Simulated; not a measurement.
# The antisite Si_C in SiC (F-43m) at charge −1, part 2 of 2

One charge state (−1) of a antisite in SiC (F-43m), run in a cell of 54 host atoms with 1 C taken out and 1 Si put in.

Plane-wave PAW DFT, r2SCAN; relaxation and single points of a defect supercell at fixed charge in a uniform background.

So far: The structure; Relaxation, r2SCAN.

**2. Relaxation, r2SCAN (continued)**

Level of this step: plane-wave PAW DFT, r2SCAN; relaxation of all atoms of a defect supercell at fixed charge in a uniform background; PAW set soft_1.

The steps of the relaxation:

| step | energy less that of the first step (eV) | largest force component (eV/Å) |
| --- | --- | --- |
| 1 | 0.0000 | 8.8646 |
| 2 | -6.0767 | 2.1222 |
| 3 | -7.1346 | 0.3530 |
| 4 | -7.1494 | 0.0952 |
| 5 | -7.1508 | 0.0585 |
| 6 | -7.1518 | 0.0038 |

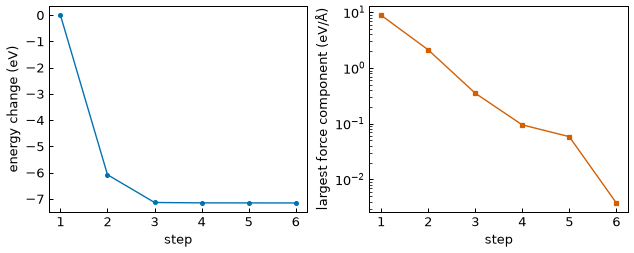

Energy and largest force along the relaxation.

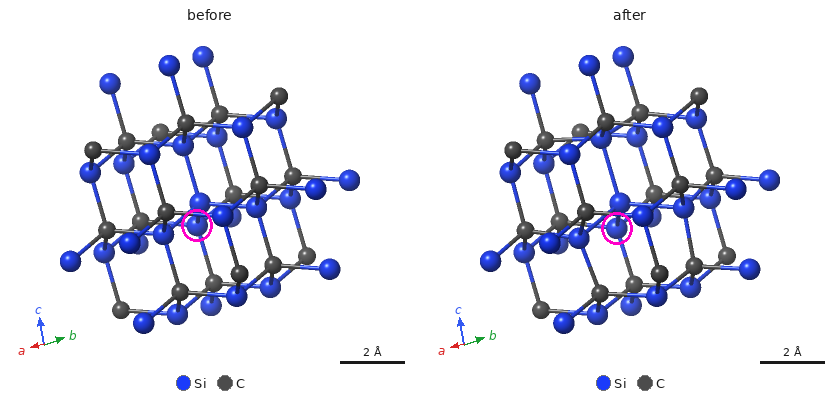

Before and after: the atoms that start within 5 Å of the centre. Si27, which moves most, is ringed if it is among them.

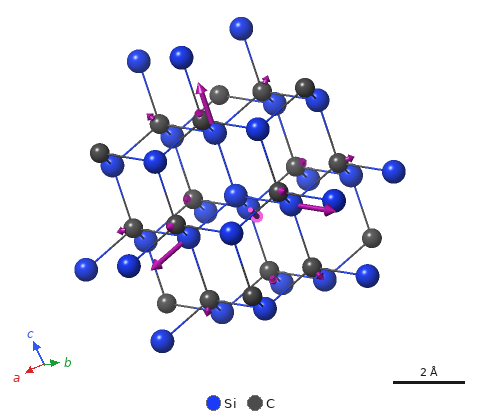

Displacements in the relaxation from the typed sites near the centre, exaggerated, the mean shift taken out; the longest in the cell stands for 0.25 Å.

The atoms that moved most (Å, from the sites as typed, ahead of the random displacement, the mean shift of all atoms taken out):

| atom | dx | dy | dz | length |
| --- | --- | --- | --- | --- |
| Si27 | -0.144 | -0.144 | -0.144 | 0.249 |
| Si45 | -0.138 | 0.138 | 0.138 | 0.239 |
| Si29 | 0.138 | 0.138 | -0.138 | 0.239 |
| Si33 | 0.138 | -0.138 | 0.138 | 0.239 |
| C26 | -0.036 | -0.036 | 0.008 | 0.052 |
| C10 | 0.008 | -0.036 | -0.036 | 0.052 |
| C22 | -0.036 | 0.008 | -0.036 | 0.052 |
| C46 | 0.005 | 0.036 | 0.036 | 0.052 |

The largest force component ends at 0.0038 eV/Å, within the tolerance of 0.02 eV/Å. The energy fell by 7.15 eV, counted from the randomly displaced start.

Neighbours of Si28 at the end:

| atom | distance (Å) |
| --- | --- |
| Si33 | 2.128 |
| Si29 | 2.128 |
| Si45 | 2.128 |
| Si27 | 2.130 |
| C22 | 3.127 |
| C10 | 3.127 |
| C26 | 3.127 |
| C12 | 3.131 |
| C40 | 3.131 |
| C24 | 3.131 |
| C32 | 3.131 |
| C16 | 3.131 |
| C44 | 3.131 |
| C30 | 3.137 |
| C34 | 3.137 |
| C46 | 3.137 |

**3. Single point on the relaxed structure**

This run also reports how far each state near the gap is spread, and the spin density at the nuclei.

Input file qm1_M1.point/input.yaml:

```yaml
crystal:
  checkpoint: "../qm1_M1.relax.run"
  host: checkpoint
total_charge: -1
basis:
  ecutwfc: 500
  xc_grid: 2
hamiltonian:
  xc: r2scan
  pseudopotentials: { kind: paw, paw: { folder: soft_1 } }
kpoints:
  mp_grid: { grid: [2, 2, 2], shift: [0.5, 0.5, 0.5] }
magnetization:
  spin_polarized: true
  initial_magnetization: 1
  spin_locking: { lock_magnetization: hard }
scf:
  occupations: { method: fixed }
  max_iter: 100
output:
  forces: true
  eigenvalues: true
  charged_corrections:
    epsilon: 7.06
    static_epsilon: 10.43
    defect_position: [0.416667, 0.416667, 0.416667]
  eigenstates: { localisation: true }
  populations: true
  efg: {}
  band_densities: [{ bands: [v1, v1] }, { bands: [c1, c1] }]
  write_density: true
  write_potential: true
  volumetric_format: npy
checkpoint:
  read: "../qm1_M1.relax.run"
  write: "../qm1_M1.point.run"
  compress: false
  write_wavefunctions: false
  write_every: 100000
```

Command:

```sh
$ dft run input.yaml --threads 4 --pin off --max-ram 7536MiB --backend cpu --events-out ev --progress --plain --runs-dir out
```

Numbers of over 12 decimals in the logs are rounded to 6 here.

Log:

```text
[...]
Warning: the atoms were moved onto the symmetric positions of the space group found under crystal.symmetry.tolerance 1.0e-5 (fractional; [...]
Warning: at least one further symmetry operation maps every atom of the structure, as the run holds it, onto an atom to within 2.42e-5 (fractional), and is not used: no operation is sought that the atoms, as the run holds them, miss by more than 2.00e-5, [...]
[...]
Warning: checkpoint.read: the run can stay near the saved state's solution: 41 site(s) moved relative to the saved geometry (max |Δs| = 5.695e-6 fractional); [...]
crystal.checkpoint: the structure is that of <dir>, a `relax` run, at its step 6: its result, under r2scan at a charge of -1 e; 54 atoms read, 0 with a starting moment; crystal.structure_sha256 for this input is
[...]
Crystal: 54 atoms, lattice volume = 558.142 Å³
Basis set: ecut = 500 eV, 14163 PW (Γ), exchange–correlation on 144×144×144 points (8 copies of the dense FFT grid, shifted against one another)
Bands: 163, of which v1, the nominal top of the filled ones, is band 109 counted from 1 (108 counted from 0)
Symmetry: 2 space group operations
[...]
k-points: 3 of 8 (time reversal used)
[...]
Starting moments: Σ|m| = 1 μB on 54 of 54 sites; this step starts from the density that it was given
[...]
SCF iter   1: F=—  HF=-24436.764004 eV  |F-HF|=—  |Δ(HF+E_count)|=         —  Δρ=5.91e-7 (↑5.84e-7 ↓5.91e-7)  dr2=5.30e-9  dr2_τ=2.13e-8  dr2_m=4.05e-10  M=1.000 μB ∫|m|=1.036 μB  β_m=1.20  ethr=7.69e-8  ⟨swp⟩=4.0  Hψ=6616  notcnv=0  defer=312
eigensolver tolerance schedule: the retry pair's looser diagonalisation over-reported the residual by 31506.63 of it (diagonalisation noise at 3.58 of the residual, at the tolerance the schedule requests for it); [...]
[...]
SCF iter   2: F=—  HF=-24436.763779 eV  |F-HF|=—  |Δ(HF+E_count)|=   2.24e-4  Δρ=3.19e-7 (↑3.15e-7 ↓3.19e-7)  dr2=1.72e-9  dr2_τ=3.98e-11  dr2_m=1.70e-11  M=1.000 μB ∫|m|=1.036 μB  β_m=1.20  ethr=2.44e-12  ⟨swp⟩=19.0  Hψ=10790  notcnv=0  κ⁻¹=1.0e0(r=1)
SCF iter   3: F=-24436.763779 eV  HF=-24436.763779 eV  |F-HF|=2.91e-10  |Δ(HF+E_count)|=  2.47e-10  Δρ=2.36e-7 (↑2.35e-7 ↓2.36e-7)  dr2=9.62e-10  dr2_τ=3.65e-12  dr2_m=1.70e-13  M=1.000 μB ∫|m|=1.036 μB  ethr=1.00e-12  ⟨swp⟩=5.0  Hψ=4137  notcnv=0
SCF 1 converged in 3 iterations: F = -24436.763779 eV  dr2 = 9.62e-10
[...]
this state was not tested for a lower state beside it, because the mixer in use, unlike msr1, does not test its closes by its own steps (another_mixer; see scf.mixing.algorithm and scf.lower_state_search)
SCF converged after 3 iterations
Magnetization: 1.0000 μB (109.0000 up, 108.0000 down)
Absolute magnetization: 1.0396 μB (∫|ρ↑−ρ↓|, with the PAW one-centre terms)
[...]
Per-site moments (μB) at R_I (Å): [(0.00446011, 0.778355), (0.0045659, 0.779082), (0.0041075, 0.761178), [... 51 left out ...]
Free energy (F): -24436.763779 eV
[...]
Internal energy: -24436.763779 eV  (E = F + TS)
E sigma→0 (E₀):  -24436.763779 eV
Fermi energy:    11.879035 (↑ 12.069226, ↓ 10.119069) eV
[...]
--- Forces (eV/Å), atoms counted from 1 ---
  atom   1  Si    -0.00038041    -0.00038041     0.00086934
  atom   2  C     -0.00013721    -0.00013721     0.00027261
  [... 7 atoms left out ...]
  atom  10  C     -0.00014051    -0.00056941    -0.00029877
  [... 5 atoms left out ...]
  atom  16  C      0.00081701    -0.00042018     0.00035536
  [... 9 atoms left out ...]
  atom  26  C      0.00046625     0.00046625    -0.00140471
  atom  27  Si     0.00218199     0.00218199     0.00342302
  atom  28  Si     0.00059638     0.00059638     0.00082824
  atom  29  Si    -0.00294636    -0.00294636     0.00203284
  [... 2 atoms left out ...]
  atom  32  C      0.00071036     0.00043206    -0.00036854
  atom  33  Si    -0.00327920     0.00119157    -0.00211929
  [... 10 atoms left out ...]
  atom  44  C      0.00043206     0.00071036    -0.00036854
  atom  45  Si     0.00119157    -0.00327920    -0.00211929
  [... 9 atoms left out ...]
  max |Σ_I F_I| component: 6.72e-4 eV/Å
--- PAW observables at the nuclei: V_zz in 10²¹ V/m², potentials from the cell's mean, atoms counted from 1 ---
  [... 18 lines on atoms farther from the defect left out ...]
  atom  10  C  V_zz =    -0.785858   η = 0.6182   by run symmetry: allowed
            electrostatic potential = -418.854806 V   contact ρ = 865.623591 e/Å³   contact ρ_s (e/Å³): all electrons +0.142701, valence +0.133415
  [... 10 lines on atoms farther from the defect left out ...]
  atom  16  C  V_zz =    -0.863277   η = 0.4976   by run symmetry: allowed
[...]
atom  26  C  V_zz =    -0.785690   η = 0.6182   by run symmetry: allowed
[...]
atom  27  Si V_zz =    -2.526564   η = 0.0005   by run symmetry: allowed
[...]
atom  28  Si V_zz =    +0.087848   η = 0.0001   by run symmetry: allowed
[...]
atom  29  Si V_zz =    -2.707287   η = 0.0198   by run symmetry: allowed
[...]
atom  32  C  V_zz =    -0.863083   η = 0.4975   by run symmetry: allowed
[...]
atom  33  Si V_zz =    -2.707148   η = 0.0193   by run symmetry: allowed
[...]
atom  44  C  V_zz =    -0.863083   η = 0.4975   by run symmetry: allowed
[...]
atom  45  Si V_zz =    -2.707148   η = 0.0193   by run symmetry: allowed
[...]
--- Charged-cell corrections in eV (Makov–Payne, q = -1.000 e, ε = 7.060 of the electrons, 10.430 with the ions) ---
[...]
E_corr1          = +0.357746  (monopole, q²α_M/2εL)
  F Makov-Payne    = n/a  (the rows are of the electrons' constant alone; dft place-levels tells what screens the charge)
[...]
--- Band table (eV; the first three rows and the last of 6) ---
[...]
[... further k-points left out ...]
--- Löwdin populations: 54 sites ---
  site symbol       q [e]    m [muB]
     0     Si      2.9689     0.0237
     1      C      4.9915     0.0122
  [... 7 atoms left out ...]
     9      C      4.9850     0.0084
  [... 5 atoms left out ...]
    15      C      4.9836     0.0038
  [... 9 atoms left out ...]
    25      C      4.9850     0.0084
    26     Si      3.1941     0.0299
    27     Si      4.2045     0.0177
    28     Si      3.1925     0.0228
  [... 2 atoms left out ...]
    31      C      4.9835     0.0038
    32     Si      3.1925     0.0228
  [... 10 atoms left out ...]
    43      C      4.9835     0.0038
    44     Si      3.1925     0.0228
  [... 9 atoms left out ...]
  spilling = 0.010951 (of n_electrons = 217.000000)
--- Band densities, each state counted as filled ---
  window                                       electrons  max residual (eV)  cut levels
  bands: [v1, v1]                    1.000000 + 1.000000             3.8e-5           0
  bands: [c1, c1]                    1.000000 + 1.000000             8.2e-5           2
```

Wall time 71 s (4 threads of Arm Neoverse V1, shared host); peak memory 2.7 GiB.

In the SCF lines HF is the Harris–Foulkes energy and dr2 the Hartree energy of the density residual, in eV; the loop may stop once dr2 is under the threshold and the program's other checks hold. Hψ counts applications of the Hamiltonian.

From eigenstates.tsv, first k-point; energies on the run's zero. The participation number counts the atoms that a state is spread over, of 54; bands count from 0.

| spin | band | energy (eV) | occupation | participation | largest share on | share |
| --- | --- | --- | --- | --- | --- | --- |
| down | 102 | 8.701 | 1.00 | 36.0 | C2 | 0.05 |
| down | 103 | 9.121 | 1.00 | 31.4 | C6 | 0.05 |
| down | 104 | 9.121 | 1.00 | 31.4 | C52 | 0.05 |
| down | 105 | 9.614 | 1.00 | 10.1 | Si28 | 0.23 |
| down | 106 | 10.119 | 1.00 | 10.9 | Si28 | 0.21 |
| down | 107 | 10.119 | 1.00 | 10.9 | Si28 | 0.21 |
| down | 108 | 12.228 | 0.00 | 48.5 | Si27 | 0.04 |
| down | 109 | 12.323 | 0.00 | 49.7 | Si7 | 0.03 |
| down | 110 | 12.323 | 0.00 | 49.7 | Si3 | 0.03 |
| down | 111 | 13.055 | 0.00 | 48.2 | Si27 | 0.04 |
| down | 112 | 13.070 | 0.00 | 49.0 | Si28 | 0.04 |
| up | 103 | 9.111 | 1.00 | 31.4 | C6 | 0.05 |
| up | 104 | 9.111 | 1.00 | 31.4 | C52 | 0.05 |
| up | 105 | 9.586 | 1.00 | 10.2 | Si28 | 0.23 |
| up | 106 | 10.104 | 1.00 | 11.0 | Si28 | 0.21 |
| up | 107 | 10.104 | 1.00 | 11.0 | Si28 | 0.21 |
| up | 108 | 12.069 | 1.00 | 47.7 | Si27 | 0.05 |
| up | 109 | 12.227 | 0.00 | 49.5 | Si7 | 0.03 |
| up | 110 | 12.227 | 0.00 | 49.5 | Si3 | 0.03 |
| up | 111 | 12.928 | 0.00 | 46.9 | Si27 | 0.04 |
| up | 112 | 12.991 | 0.00 | 48.7 | Si28 | 0.04 |
| up | 113 | 12.991 | 0.00 | 48.7 | Si28 | 0.04 |

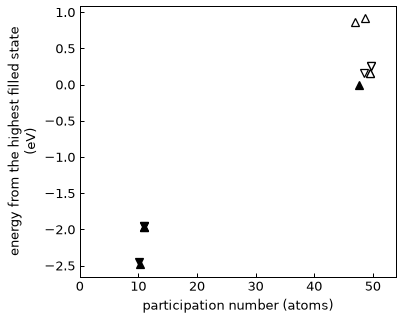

States next to the filling edge at the first k-point: energy against spread. Filled marks are occupied, open marks empty; triangles up and down are the spins.

Valence electrons by atom (Löwdin), nearest atoms first, with the excess over far atoms of the same element, which can also hold differences between inequivalent host sites (the log counts sites from 0):

| atom | distance from the centre (Å) | electrons | excess |
| --- | --- | --- | --- |
| Si28 | 0.01 | 4.204 | 1.243 |
| Si33 | 2.12 | 3.193 | 0.231 |
| Si45 | 2.13 | 3.193 | 0.231 |
| Si29 | 2.13 | 3.193 | 0.231 |
| Si27 | 2.13 | 3.194 | 0.233 |
| C32 | 3.13 | 4.984 | -0.001 |
| C44 | 3.13 | 4.984 | -0.001 |
| C26 | 3.13 | 4.985 | 0.001 |

The atoms' spheres hold 0.18 of the 1 μB, none over 0.01 μB.

Isotropic hyperfine couplings from the contact spin densities (Fermi contact term with core polarisation, no dipolar part), the largest:

| atom | isotope | distance from the centre (Å) | contact spin density (e/Å³) | A (MHz) |
| --- | --- | --- | --- | --- |
| Si28 | 29Si | 0.01 | 0.452 | -59.5 |
| C2 | 13C | 5.33 | 0.189 | 31.5 |
| C6 | 13C | 4.36 | 0.151 | 25.2 |
| C14 | 13C | 4.35 | 0.151 | 25.2 |
| C38 | 13C | 4.35 | 0.151 | 25.2 |
| C54 | 13C | 5.33 | 0.148 | 24.7 |
| C34 | 13C | 3.13 | 0.147 | 24.6 |
| C46 | 13C | 3.13 | 0.147 | 24.6 |
| C30 | 13C | 3.13 | 0.147 | 24.6 |
| C18 | 13C | 4.36 | 0.144 | 24.0 |

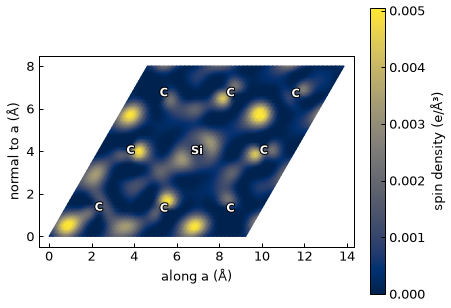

Spin density in the ac plane at fractional y = 0.417, through the centre, with atoms of C and Si within 0.45 Å of it.

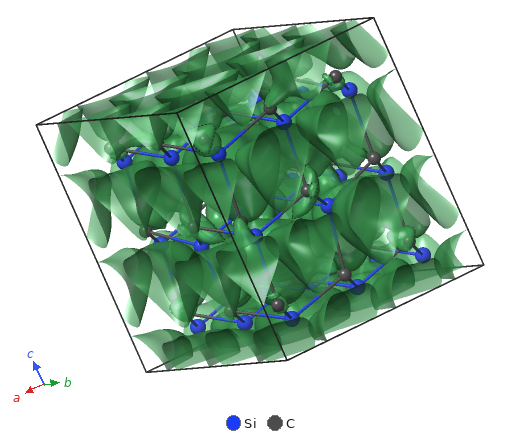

Surface of spin density = 0.0022 e/Å³, which holds about 70 % of the integral of its size.

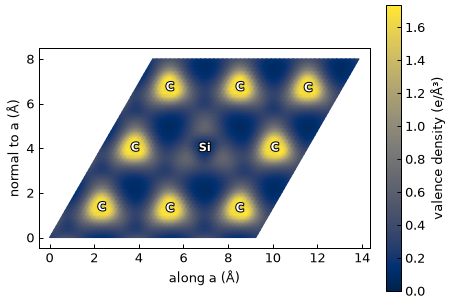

Valence density in the ac plane at fractional y = 0.417, through the centre, with atoms of C and Si within 0.45 Å of it. It is the smooth field of the valence electrons, not physical close to the nuclei.

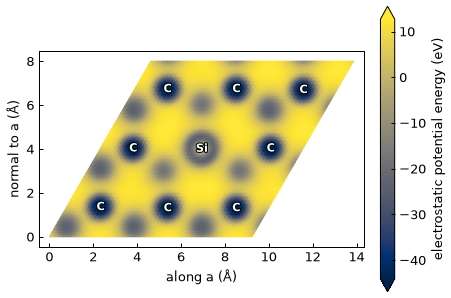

Electrostatic potential energy in the ac plane at fractional y = 0.417, through the centre, with atoms of C and Si within 0.45 Å of it. With pseudopotentials it is smooth inside the atoms' cores, unlike the true potential.

From the caveats of place-levels on the r2SCAN run of this state at a 2×2×2 shifted mesh, each cut to its opening words:

- charge −1 (1 μB): it parts from the run at its places by a charge that spreads by about 3 Å along one vector (1.3 Å or more is wide), by its potential at epsilon 7.06, taken for [...]
- charge −1 (1 μB): a band-filling correction moves a carrier to the host's band edge, which changes its energy by -0.631 eV
- charge −1 (1 μB): its alignment with the host at atomic sites is doubtful: the mean over the far sites moves by +0.1261 eV from their farther parts to their nearer, more than [...]
- charge −1 (1 μB): flagged: stability check not made

**4. Results**

- charge: −1
- total moment: 1.00 μB, locked in the input
- energy gained in the first finished relaxation of this state as set up: 7.15 eV, from the randomly displaced start
- largest displacement from the ideal sites: 0.25 Å
- neighbours of Si28: Si 2.13, Si 2.13, Si 2.13, Si 2.13, C 3.13, C 3.13, C 3.13, C 3.13, C 3.13, C 3.13, C 3.13, C 3.13, C 3.13, C 3.14 Å
- move of Si28 off its site: 0.01 Å
- states at the filling edge: highest filled above lowest empty

In words: At charge −1 the cell relaxes by 7.15 eV from its start (a figure that depends in part on that start) in its first finished relaxation; after the last one (r2SCAN) atoms stand up to 0.25 Å from the ideal sites. place-levels (r2SCAN) holds charge −1 at 1 μB, and puts (0/−1) at 1.77 eV (with band filling) (no change of the lowest state) and (−1/−2) at 1.75 eV (with band filling) (no change of the lowest state) above the valence top, with a gap of 1.71 eV. The energy fell by 7.152 eV from the randomly displaced start; against the sites as typed, Si27 ends farthest off, by 0.25 Å, once the mean shift is taken out. Against a neutral run at the same places, place-levels reads the difference in charge as wide (3.00 Å where it is widest against the cell, wide from 1.31 Å); the carrier so read can be that of either run. Under r2SCAN at a 2×2×2 shifted mesh, the highest filled level lies above the lowest empty one, over k-points or spin channels, which fixed occupations don't describe. Under r2SCAN at a 2×2×2 shifted mesh, the place-levels run that reads this state adds a band-filling term of -0.63 eV, which it does where it finds carriers beyond a band edge of the host. Under r2SCAN the spin or a carrier reads as spread out; as far as it is, those hyperfine couplings shrink as the cell grows and aren't those of a centre alone. Limits: r2SCAN makes the gap too small and tends to spread out bound carriers.

[Logs are printed without paths, hosts, clocks, repeated set-up lines and the standing remarks that a program may print on its own settings, such as how far it seeks lower states.]

[Hosts, paths, dates, database ids (printed as entryN), source tags and the programs' standing remarks are cut or masked in the printed files.]

[A defect's name tells the site on which it was built; relaxed atoms can leave that site.]

[For some hosts the program warned that the k-mesh of the response run may be too coarse for force constants and the static dielectric constant; such warnings are not shown here.]
